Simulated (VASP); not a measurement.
# TiTe2: pressure against volume scale, fitted and tested on a withheld row

System: TiTe2, 1 Ti and 2 Te in the cell, space group P-3m1. From the study “TiTe2 with r2SCAN: from relaxation to properties”.

Method: r2SCAN, no spin polarisation; plane waves and PAW (Ti_sv, Te) (VASP 6.6.1). Settings shared by all rows: PAW datasets (Ti_sv, Te), PAW release PBE 64, 6×6×3 k-mesh, ENCUT 400 eV, ISMEAR 0, SIGMA 0.05 eV. Spin-orbit coupling is left out, and with elements this heavy it would split and shift bands near the Fermi level. The k-sampling is coarse for a metal, so the Fermi level, pressures and the shape of the cell carry errors. Magnetism was not tested. Modes at Γ alone can't show that the crystal is stable at other wave vectors. The bonds form layers, and without a dispersion term the spacing between them, and what depends on it, is unreliable. No search among competing phases was made, and a listed structure need not be the one stable at ambient conditions. All values are for a static lattice at zero temperature.

The table, with one value held back:

```tsv
volume scale	pressure (GPa)
0.94	4.092
0.96	2.640
0.98	1.268
1	-0.053
1.02	?
1.04	-2.261
1.06	-3.221
```

What pressure should the row at volume scale = 1.02 hold? Fit a suitable law to the other rows.

**Law.** The bulk modulus is B = −dP/d ln V, and it changes with volume, so the pressure is fitted as a parabola in u = ln(V/1). In symbols, P = c0 + c1 u + c2 u², with pressure in GPa.

**Fit.** Least squares on 6 rows gives c0 = -0.022751, c1 = -60.7336 and c2 = 97.653.

```tsv
volume scale	u	computed	fit	computed − fit
0.94	-0.061875	4.092	4.1090	-0.0170
0.96	-0.040822	2.640	2.6192	0.0208
0.98	-0.020203	1.268	1.2441	0.0239
1	0	-0.053	-0.0228	-0.0302
1.04	0.039221	-2.261	-2.2545	-0.0065
1.06	0.058269	-3.221	-3.2301	0.0091
```

At V = 1, where u = 0, the slope gives B = −dP/d ln V = 60.7 GPa. The fit crosses zero pressure at u = -3.7e-4, V = 0.9996.

Shape and fractional positions are held, so this modulus can lie above that of a cell free to relax.

**Prediction.** At volume scale = 1.02, u = 0.019803, so the law predicts -1.1871 GPa. The computed value is -1.203 GPa, 0.0159 below the prediction (1.3 % of it). The row lies between fitted rows, so this is an interpolation. The miss is about equal to the rms residual of the fit, 0.0197.

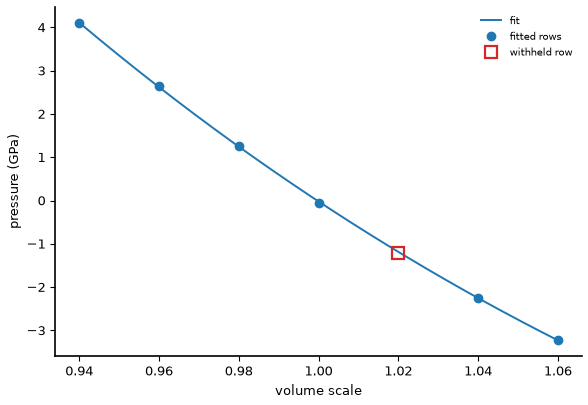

The rows, the fitted law and the withheld row.

Measured cost of this study's runs, whether or not they are used above (VASP, SCF, r2SCAN, TiTe2, 3 atoms, k-mesh 6×6×3, cutoff 400 eV): 7 runs, 24 to 41 s each, on 2 MPI ranks of Intel Xeon Platinum 8488C (Sapphire Rapids), shared host.

[Lines on the potential files, build, host, timing and source positions are cut from VASP's logs without a mark.]

[Logs are printed without paths, hosts, clocks, repeated set-up lines and the standing remarks that a program may print on its own settings, such as how far it seeks lower states.]

[Hosts, paths, dates, database ids (printed as entryN), source tags and the programs' standing remarks are cut or masked in the printed files.]

[A measured line is paired with the nearest computed mode of its activity, which favours agreement.]

[In band tables of VASP the shares of atoms and orbitals are scaled to a sum of 1 inside the atoms' spheres.]
